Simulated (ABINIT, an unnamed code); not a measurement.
# TaS2 (P6_3/mmc): zone-centre phonons, part 3 of 4

Which modes does TaS2 (P6_3/mmc) have at the zone centre?

ABINIT 10.8.3; DFT LDA, scalar-relativistic, plane waves, PseudoDojo norm-conserving pseudopotentials.

So far. Step 3 (Self-consistent run for the response): The cell stands at -0.20 GPa: the relaxation ran with a smoothed and higher cutoff, and the difference is a stress of the finite basis. Step 4 (Linear response at Γ): The acoustic modes at Γ come out as far as 4.5 cm⁻¹ from zero, where they should vanish, a small numerical error. The relaxed cell has a = 3.269, c = 11.535 Å (conventional setting).

### 5. Modes with the sum rule

anaddb reads the merged derivatives and imposes the acoustic sum rule.

anaddb.abi

```
ddb_filepath "gamma_DDB"
output_file "anaddb.abo"
outdata_prefix "anaddb"
asr 1
chneut 1
enunit 2
eivec 1
nph1l 1
qph1l 0.0 0.0 0.0 1.0
```

mrgddb.in

```
gamma_DDB
merged
2
dfpt_gammao_DDB
gso_DDB
```

Launch:

```bash
$ mrgddb < mrgddb.in > mrgddb.log
$ OMP_NUM_THREADS=1 anaddb anaddb.abi > anaddb.log
```

anaddb.abo, the main output file:

```text
[banners, grids, parts of the stress and lines that vanish by symmetry left out]
-outvars_anaddb: echo values of input variables ----------------------

 Miscellaneous information :
      enunit         2
       eivec         1
         asr         1
 First list of wavevector (reduced coord.) :
       nph1l         1
       qph1l
                     0.00000000E+00  0.00000000E+00  0.00000000E+00    1.000E+00

================================================================================

 read the DDB information and perform some checks

  ==== Info on the Cryst% object ====
 Real(R)+Recip(G) space primitive vectors, cartesian coordinates (Bohr,Bohr^-1):
 R(1)=  6.1770766  0.0000000  0.0000000  G(1)=  0.1618889  0.0934666  0.0000000
 R(2)= -3.0885383  5.3495053  0.0000000  G(2)=  0.0000000  0.1869332  0.0000000
 R(3)=  0.0000000  0.0000000 21.7980683  G(3)=  0.0000000  0.0000000  0.0458756
 Unit cell volume ucvol=  7.2030199E+02 bohr^3
 Angles (23,13,12)=  9.00000000E+01  9.00000000E+01  1.20000000E+02 degrees
 Time-reversal symmetry is present
 Reduced atomic positions [iatom, xred, symbol]:
    1)    0.0000000  0.0000000  0.2500000  Ta
    2)    0.0000000  0.0000000  0.7500000  Ta
    3)    0.3333333  0.6666667  0.1158475   S
    4)    0.6666667  0.3333333  0.6158475   S
    5)    0.3333333  0.6666667  0.3841525   S
    6)    0.6666667  0.3333333  0.8841525   S

 DDB file with 3 blocks has been read.

================================================================================

 Treat the first list of vectors

  Phonon wavevector (reduced coordinates) :  0.00000  0.00000  0.00000
 Phonon energies in Hartree :
   0.000000E+00  0.000000E+00  0.000000E+00  1.456093E-04  1.456093E-04
   2.321042E-04  1.055801E-03  1.055801E-03  1.064520E-03  1.064520E-03
   1.356728E-03  1.356728E-03  1.371692E-03  1.371692E-03  1.597419E-03
   1.757251E-03  1.764075E-03  1.810668E-03
 Phonon energies in meV     :
-  0.000000E+00  0.000000E+00  0.000000E+00  3.962230E+00  3.962230E+00
-  6.315876E+00  2.872981E+01  2.872981E+01  2.896706E+01  2.896706E+01
-  3.691844E+01  3.691844E+01  3.732565E+01  3.732565E+01  4.346798E+01
-  4.781723E+01  4.800292E+01  4.927078E+01
 Phonon frequencies in cm-1    :
-  0.000000E+00  0.000000E+00  0.000000E+00  3.195754E+01  3.195754E+01
-  5.094098E+01  2.317215E+02  2.317215E+02  2.336351E+02  2.336351E+02
-  2.977673E+02  2.977673E+02  3.010517E+02  3.010517E+02  3.505929E+02
-  3.856719E+02  3.871697E+02  3.973956E+02
 Phonon frequencies in Thz     :
-  0.000000E+00  0.000000E+00  0.000000E+00  9.580629E-01  9.580629E-01
-  1.527172E+00  6.946836E+00  6.946836E+00  7.004204E+00  7.004204E+00
-  8.926838E+00  8.926838E+00  9.025303E+00  9.025303E+00  1.051051E+01
-  1.156215E+01  1.160705E+01  1.191362E+01
 Phonon energies in Kelvin  :
-  0.000000E+00  0.000000E+00  0.000000E+00  4.597977E+01  4.597977E+01
-  7.329270E+01  3.333955E+02  3.333955E+02  3.361488E+02  3.361488E+02
-  4.284207E+02  4.284207E+02  4.331462E+02  4.331462E+02  5.044250E+02
-  5.548959E+02  5.570508E+02  5.717636E+02

 Eigendisplacements
 (will be given, for each mode : in cartesian coordinates
   for each atom the real part of the displacement vector,
   then the imaginary part of the displacement vector - absolute values smaller than 1.0d-7 are set to zero)
  Mode number    1   Energy    0.000000E+00
 Attention : low frequency mode.
   (Could be unstable or acoustic mode)
-  1  0.00000000E+00  0.00000000E+00 -1.05791580E-03
-     0.00000000E+00  0.00000000E+00  0.00000000E+00
-  2  0.00000000E+00  0.00000000E+00 -1.05791580E-03
-     0.00000000E+00  0.00000000E+00  0.00000000E+00
-  3  0.00000000E+00  0.00000000E+00 -1.05791581E-03
-     0.00000000E+00  0.00000000E+00  0.00000000E+00
-  4  0.00000000E+00  0.00000000E+00 -1.05791581E-03
-     0.00000000E+00  0.00000000E+00  0.00000000E+00
-  5  0.00000000E+00  0.00000000E+00 -1.05791581E-03
-     0.00000000E+00  0.00000000E+00  0.00000000E+00
-  6  0.00000000E+00  0.00000000E+00 -1.05791581E-03
-     0.00000000E+00  0.00000000E+00  0.00000000E+00
  Mode number    2   Energy    0.000000E+00
 Attention : low frequency mode.
   (Could be unstable or acoustic mode)
-  1  0.00000000E+00  1.05791627E-03  0.00000000E+00
-     0.00000000E+00  0.00000000E+00  0.00000000E+00
-  2  0.00000000E+00  1.05791627E-03  0.00000000E+00
-     0.00000000E+00  0.00000000E+00  0.00000000E+00
-  3  0.00000000E+00  1.05791448E-03  0.00000000E+00
-     0.00000000E+00  0.00000000E+00  0.00000000E+00
-  4  0.00000000E+00  1.05791448E-03  0.00000000E+00
-     0.00000000E+00  0.00000000E+00  0.00000000E+00
-  5  0.00000000E+00  1.05791448E-03  0.00000000E+00
-     0.00000000E+00  0.00000000E+00  0.00000000E+00
-  6  0.00000000E+00  1.05791448E-03  0.00000000E+00
-     0.00000000E+00  0.00000000E+00  0.00000000E+00
  Mode number    3   Energy    0.000000E+00
 Attention : low frequency mode.
   (Could be unstable or acoustic mode)
-  1  1.05791627E-03  0.00000000E+00  0.00000000E+00
-     0.00000000E+00  0.00000000E+00  0.00000000E+00
-  2  1.05791627E-03  0.00000000E+00  0.00000000E+00
-     0.00000000E+00  0.00000000E+00  0.00000000E+00
-  3  1.05791448E-03  0.00000000E+00  0.00000000E+00
-     0.00000000E+00  0.00000000E+00  0.00000000E+00
-  4  1.05791448E-03  0.00000000E+00  0.00000000E+00
-     0.00000000E+00  0.00000000E+00  0.00000000E+00
-  5  1.05791448E-03  0.00000000E+00  0.00000000E+00
-     0.00000000E+00  0.00000000E+00  0.00000000E+00
-  6  1.05791448E-03  0.00000000E+00  0.00000000E+00
-     0.00000000E+00  0.00000000E+00  0.00000000E+00
  Mode number    4   Energy    1.456093E-04
-  1  0.00000000E+00 -1.06534764E-03  0.00000000E+00
-     0.00000000E+00  0.00000000E+00  0.00000000E+00
-  2  0.00000000E+00  1.06534764E-03  0.00000000E+00
-     0.00000000E+00  0.00000000E+00  0.00000000E+00
-  3  0.00000000E+00 -1.03665974E-03  0.00000000E+00
-     0.00000000E+00  0.00000000E+00  0.00000000E+00
-  4  0.00000000E+00  1.03665974E-03  0.00000000E+00
-     0.00000000E+00  0.00000000E+00  0.00000000E+00
-  5  0.00000000E+00 -1.03665974E-03  0.00000000E+00
-     0.00000000E+00  0.00000000E+00  0.00000000E+00
-  6  0.00000000E+00  1.03665974E-03  0.00000000E+00
-     0.00000000E+00  0.00000000E+00  0.00000000E+00
[...]
-  1  1.06534764E-03  0.00000000E+00  0.00000000E+00
-     0.00000000E+00  0.00000000E+00  0.00000000E+00
-  2 -1.06534764E-03  0.00000000E+00  0.00000000E+00
-     0.00000000E+00  0.00000000E+00  0.00000000E+00
-  3  1.03665974E-03  0.00000000E+00  0.00000000E+00
-     0.00000000E+00  0.00000000E+00  0.00000000E+00
-  4 -1.03665974E-03  0.00000000E+00  0.00000000E+00
-     0.00000000E+00  0.00000000E+00  0.00000000E+00
-  5  1.03665974E-03  0.00000000E+00  0.00000000E+00
-     0.00000000E+00  0.00000000E+00  0.00000000E+00
-  6 -1.03665974E-03  0.00000000E+00  0.00000000E+00
-     0.00000000E+00  0.00000000E+00  0.00000000E+00
[...]
;  1  0.00000000E+00  0.00000000E+00  1.07892992E-03
;     0.00000000E+00  0.00000000E+00  0.00000000E+00
;  2  0.00000000E+00  0.00000000E+00 -1.07892992E-03
;     0.00000000E+00  0.00000000E+00  0.00000000E+00
;  3  0.00000000E+00  0.00000000E+00  9.96237813E-04
;     0.00000000E+00  0.00000000E+00  0.00000000E+00
;  4  0.00000000E+00  0.00000000E+00 -9.96237813E-04
;     0.00000000E+00  0.00000000E+00  0.00000000E+00
[...]
-  1  0.00000000E+00  0.00000000E+00  0.00000000E+00
-     0.00000000E+00  0.00000000E+00  0.00000000E+00
-  2  0.00000000E+00  0.00000000E+00  0.00000000E+00
-     0.00000000E+00  0.00000000E+00  0.00000000E+00
-  3  0.00000000E+00  2.06808107E-03  0.00000000E+00
-     0.00000000E+00  0.00000000E+00  0.00000000E+00
-  4  0.00000000E+00  2.06808107E-03  0.00000000E+00
-     0.00000000E+00  0.00000000E+00  0.00000000E+00
-  5  0.00000000E+00 -2.06808107E-03  0.00000000E+00
-     0.00000000E+00  0.00000000E+00  0.00000000E+00
-  6  0.00000000E+00 -2.06808107E-03  0.00000000E+00
-     0.00000000E+00  0.00000000E+00  0.00000000E+00
[...]
-  1  0.00000000E+00  0.00000000E+00  0.00000000E+00
-     0.00000000E+00  0.00000000E+00  0.00000000E+00
-  2  0.00000000E+00  0.00000000E+00  0.00000000E+00
-     0.00000000E+00  0.00000000E+00  0.00000000E+00
-  3  2.06808107E-03  0.00000000E+00  0.00000000E+00
-     0.00000000E+00  0.00000000E+00  0.00000000E+00
-  4  2.06808107E-03  0.00000000E+00  0.00000000E+00
-     0.00000000E+00  0.00000000E+00  0.00000000E+00
-  5 -2.06808107E-03  0.00000000E+00  0.00000000E+00
-     0.00000000E+00  0.00000000E+00  0.00000000E+00
-  6 -2.06808107E-03  0.00000000E+00  0.00000000E+00
-     0.00000000E+00  0.00000000E+00  0.00000000E+00
[...]
-  1  0.00000000E+00  0.00000000E+00  0.00000000E+00
-     0.00000000E+00  0.00000000E+00  0.00000000E+00
-  2  0.00000000E+00  0.00000000E+00  0.00000000E+00
-     0.00000000E+00  0.00000000E+00  0.00000000E+00
-  3  0.00000000E+00  2.06808107E-03  0.00000000E+00
-     0.00000000E+00  0.00000000E+00  0.00000000E+00
-  4  0.00000000E+00 -2.06808107E-03  0.00000000E+00
-     0.00000000E+00  0.00000000E+00  0.00000000E+00
-  5  0.00000000E+00 -2.06808107E-03  0.00000000E+00
-     0.00000000E+00  0.00000000E+00  0.00000000E+00
-  6  0.00000000E+00  2.06808107E-03  0.00000000E+00
-     0.00000000E+00  0.00000000E+00  0.00000000E+00
[...]
-  1  0.00000000E+00  0.00000000E+00  0.00000000E+00
-     0.00000000E+00  0.00000000E+00  0.00000000E+00
-  2  0.00000000E+00  0.00000000E+00  0.00000000E+00
-     0.00000000E+00  0.00000000E+00  0.00000000E+00
-  3  2.06808107E-03  0.00000000E+00  0.00000000E+00
-     0.00000000E+00  0.00000000E+00  0.00000000E+00
-  4 -2.06808107E-03  0.00000000E+00  0.00000000E+00
-     0.00000000E+00  0.00000000E+00  0.00000000E+00
-  5 -2.06808107E-03  0.00000000E+00  0.00000000E+00
-     0.00000000E+00  0.00000000E+00  0.00000000E+00
-  6  2.06808107E-03  0.00000000E+00  0.00000000E+00
-     0.00000000E+00  0.00000000E+00  0.00000000E+00
[...]
-  1  0.00000000E+00  6.17158692E-04  0.00000000E+00
-     0.00000000E+00  0.00000000E+00  0.00000000E+00
-  2  0.00000000E+00 -6.17158692E-04  0.00000000E+00
-     0.00000000E+00  0.00000000E+00  0.00000000E+00
-  3  0.00000000E+00 -1.78949599E-03  0.00000000E+00
-     0.00000000E+00  0.00000000E+00  0.00000000E+00
-  4  0.00000000E+00  1.78949599E-03  0.00000000E+00
-     0.00000000E+00  0.00000000E+00  0.00000000E+00
-  5  0.00000000E+00 -1.78949599E-03  0.00000000E+00
-     0.00000000E+00  0.00000000E+00  0.00000000E+00
-  6  0.00000000E+00  1.78949599E-03  0.00000000E+00
-     0.00000000E+00  0.00000000E+00  0.00000000E+00
[...]
-  1  6.17158692E-04  0.00000000E+00  0.00000000E+00
-     0.00000000E+00  0.00000000E+00  0.00000000E+00
-  2 -6.17158692E-04  0.00000000E+00  0.00000000E+00
-     0.00000000E+00  0.00000000E+00  0.00000000E+00
-  3 -1.78949599E-03  0.00000000E+00  0.00000000E+00
-     0.00000000E+00  0.00000000E+00  0.00000000E+00
-  4  1.78949599E-03  0.00000000E+00  0.00000000E+00
-     0.00000000E+00  0.00000000E+00  0.00000000E+00
-  5 -1.78949599E-03  0.00000000E+00  0.00000000E+00
-     0.00000000E+00  0.00000000E+00  0.00000000E+00
-  6  1.78949599E-03  0.00000000E+00  0.00000000E+00
-     0.00000000E+00  0.00000000E+00  0.00000000E+00
[...]
-  1  0.00000000E+00  6.29812359E-04  0.00000000E+00
-     0.00000000E+00  0.00000000E+00  0.00000000E+00
-  2  0.00000000E+00  6.29812359E-04  0.00000000E+00
-     0.00000000E+00  0.00000000E+00  0.00000000E+00
-  3  0.00000000E+00 -1.77701330E-03  0.00000000E+00
-     0.00000000E+00  0.00000000E+00  0.00000000E+00
-  4  0.00000000E+00 -1.77701330E-03  0.00000000E+00
-     0.00000000E+00  0.00000000E+00  0.00000000E+00
-  5  0.00000000E+00 -1.77701330E-03  0.00000000E+00
-     0.00000000E+00  0.00000000E+00  0.00000000E+00
-  6  0.00000000E+00 -1.77701330E-03  0.00000000E+00
-     0.00000000E+00  0.00000000E+00  0.00000000E+00
[...]
-  1  6.29812359E-04  0.00000000E+00  0.00000000E+00
-     0.00000000E+00  0.00000000E+00  0.00000000E+00
-  2  6.29812359E-04  0.00000000E+00  0.00000000E+00
-     0.00000000E+00  0.00000000E+00  0.00000000E+00
-  3 -1.77701330E-03  0.00000000E+00  0.00000000E+00
-     0.00000000E+00  0.00000000E+00  0.00000000E+00
-  4 -1.77701330E-03  0.00000000E+00  0.00000000E+00
-     0.00000000E+00  0.00000000E+00  0.00000000E+00
-  5 -1.77701330E-03  0.00000000E+00  0.00000000E+00
-     0.00000000E+00  0.00000000E+00  0.00000000E+00
-  6 -1.77701330E-03  0.00000000E+00  0.00000000E+00
-     0.00000000E+00  0.00000000E+00  0.00000000E+00
[...]
Mode number   17   Energy    1.764075E-03
[...]
Mode number   18   Energy    1.810668E-03
[...]
;  5  0.00000000E+00  0.00000000E+00 -2.06808107E-03
;     0.00000000E+00  0.00000000E+00  0.00000000E+00
;  6  0.00000000E+00  0.00000000E+00 -2.06808107E-03
;     0.00000000E+00  0.00000000E+00  0.00000000E+00

 Analysis of degeneracies and characters (maximum tolerance=1.00E-06 a.u.)
 For each vibration mode, or group of modes if degenerate,
 the characters are given for each symmetry operation (see the list in the log file).
 Symmetry characters of vibration mode #   1
       degenerate with vibration modes #   2 to    3
  3.0 -3.0  1.0 -1.0  2.0 -2.0  1.0 -1.0  0.0 -0.0  1.0 -1.0 -1.0  1.0  1.0 -1.0
  0.0 -0.0  1.0 -1.0  2.0 -2.0  1.0 -1.0
 Symmetry characters of vibration mode #   4
        degenerate with vibration mode #   5
  2.0  2.0  0.0  0.0 -1.0 -1.0 -0.0 -0.0 -1.0 -1.0 -0.0 -0.0  2.0  2.0  0.0  0.0
 -1.0 -1.0 -0.0 -0.0 -1.0 -1.0 -0.0 -0.0
 Symmetry characters of vibration mode #   6
  1.0  1.0 -1.0 -1.0 -1.0 -1.0  1.0  1.0  1.0  1.0 -1.0 -1.0 -1.0 -1.0  1.0  1.0
  1.0  1.0 -1.0 -1.0 -1.0 -1.0  1.0  1.0
 Symmetry characters of vibration mode #   7
        degenerate with vibration mode #   8
  2.0  2.0 -0.0 -0.0  1.0  1.0 -0.0 -0.0 -1.0 -1.0  0.0  0.0 -2.0 -2.0  0.0  0.0
 -1.0 -1.0  0.0  0.0  1.0  1.0 -0.0 -0.0
[...]
degenerate with vibration mode #  10
[...]
degenerate with vibration mode #  12
[...]
degenerate with vibration mode #  14
[...]
Symmetry characters of vibration mode #  17
  1.0 -1.0 -1.0  1.0 -1.0  1.0  1.0 -1.0  1.0 -1.0 -1.0  1.0 -1.0  1.0  1.0 -1.0
  1.0 -1.0 -1.0  1.0 -1.0  1.0  1.0 -1.0
 Symmetry characters of vibration mode #  18
  1.0  1.0  1.0  1.0  1.0  1.0  1.0  1.0  1.0  1.0  1.0  1.0  1.0  1.0  1.0  1.0
  1.0  1.0  1.0  1.0  1.0  1.0  1.0  1.0
-
```

Hardware: 1 thread of Arm Neoverse V2, shared host.

This step gave:

```
lowest optical zone-centre mode : 31.96 cm⁻¹
```

No LO-TO term; unit eigenvectors of the mass-weighted matrix, from anaddb's displacements. The modes at Γ (shares of kinetic energy by element, %):

```
mode  frequency (cm⁻¹)  Ta %  S %
   1               0.0    74   26
   2               0.0    74   26
   3               0.0    74   26
   4              32.0    75   25
   5              32.0    75   25
   6              50.9    77   23
   7             231.7     0  100
   8             231.7     0  100
   9             233.6     0  100
  10             233.6     0  100
  11             297.8    25   75
  12             297.8    25   75
  13             301.1    26   74
  14             301.1    26   74
  15             350.6    26   74
  16             385.7    23   77
  17             387.2     0  100
  18             397.4     0  100
```

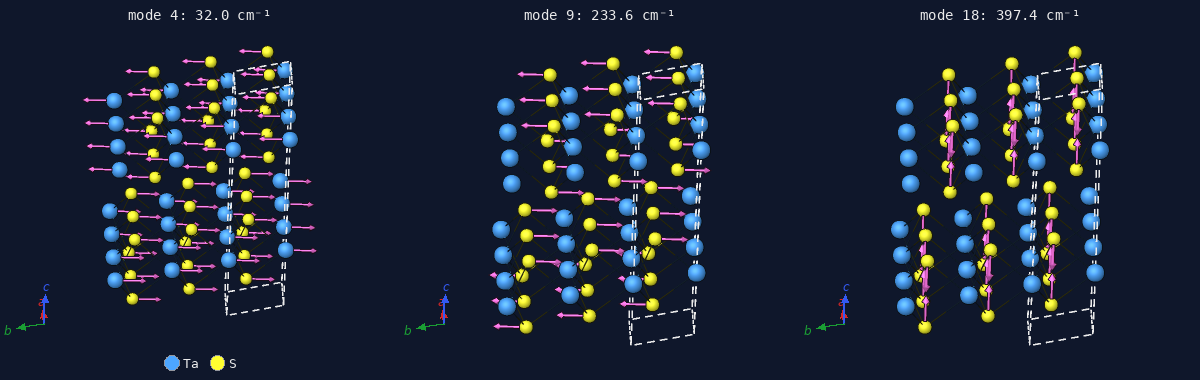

Displacement patterns of modes 4, 9 and 18 at Γ; arrows are exaggerated. Bonds to atoms that aren't drawn are left out. 3×3×1 cells are drawn. Some periodic images of atoms are drawn too.

The rule moves no optical mode by more than 0.3 cm⁻¹.

(Part 3 of 4 ends here.)

[Host names and launcher messages were left out of these logs when they were recorded.]

[Logs are printed without paths, hosts, clocks, repeated set-up lines and the standing remarks that a program may print on its own settings, such as how far it seeks lower states.]

[Hosts, paths, dates, database ids (printed as entryN), source tags and the programs' standing remarks are cut or masked in the printed files.]
